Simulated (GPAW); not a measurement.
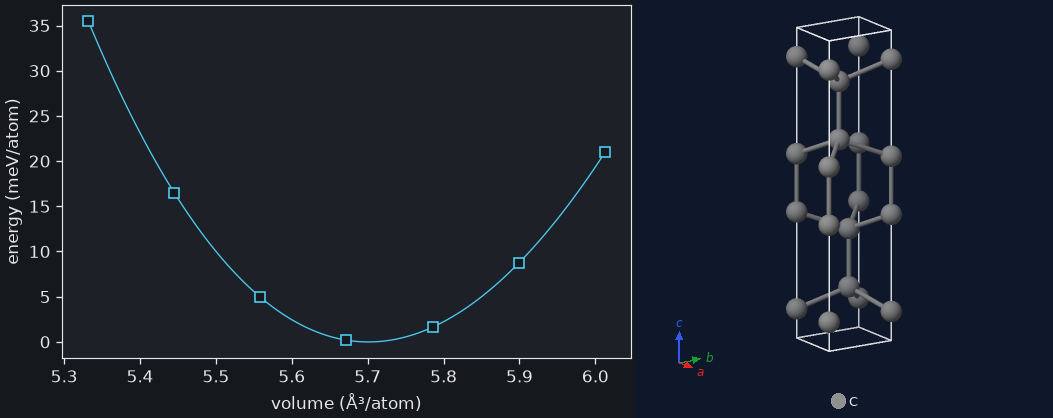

The plot gives the computed energy against volume for C, space group P6_3/mmc (No. 194). The conventional cell is drawn beside the plot.

The given structure:
```yaml
crystal:
  lattice:
    - [2.52210, 0.00000, 0.00000]
    - [-1.26105, 2.18420, 0.00000]
    - [0.00000, 0.00000, 8.23710]
  atoms:
    - { symbol: C, position: [0.66667, 0.33333, 0.84375] }
    - { symbol: C, position: [0.33333, 0.66667, 0.34375] }
    - { symbol: C, position: [0.33333, 0.66667, 0.15625] }
    - { symbol: C, position: [0.66667, 0.33333, 0.65625] }
    - { symbol: C, position: [0.00000, 0.00000, 0.90625] }
    - { symbol: C, position: [0.00000, 0.00000, 0.40625] }
    - { symbol: C, position: [0.00000, 0.00000, 0.09375] }
    - { symbol: C, position: [0.00000, 0.00000, 0.59375] }
```

Method: PAW DFT in plane waves, on a grid or in atomic orbitals, no spin polarisation; energies at scaled volumes of the given cell, shape and fractions fixed, counted from the fit's minimum, third-order Birch-Murnaghan fit (GPAW 26.7.0). Level: BEEF-vdW.

```
         setting                                 value
          k mesh                                 7×7×2
     occupations                           Fermi–Dirac
  smearing width                               0.05 eV
      potentials  GPAW PAW data sets (gpaw data 1.2.1)
     wave cutoff                                800 eV
program settings                              basis pw
```

How stiff is the solid, and where is its volume at rest?

Answer. A third-order Birch–Murnaghan fit gives V0 = 5.70 Å³/atom, B0 = 429 GPa and B′ = 3.7.

Note: coarse k mesh; shape and atomic fractions are frozen while scaling, which makes layered, chain and framework solids too stiff.

The BEEF-vdW equation of state behind this (8 atoms in its input) took 2.8 min of wall time on one thread of AMD EPYC 7B13 (Zen 3). The host was shared with other jobs, which can slow a run.
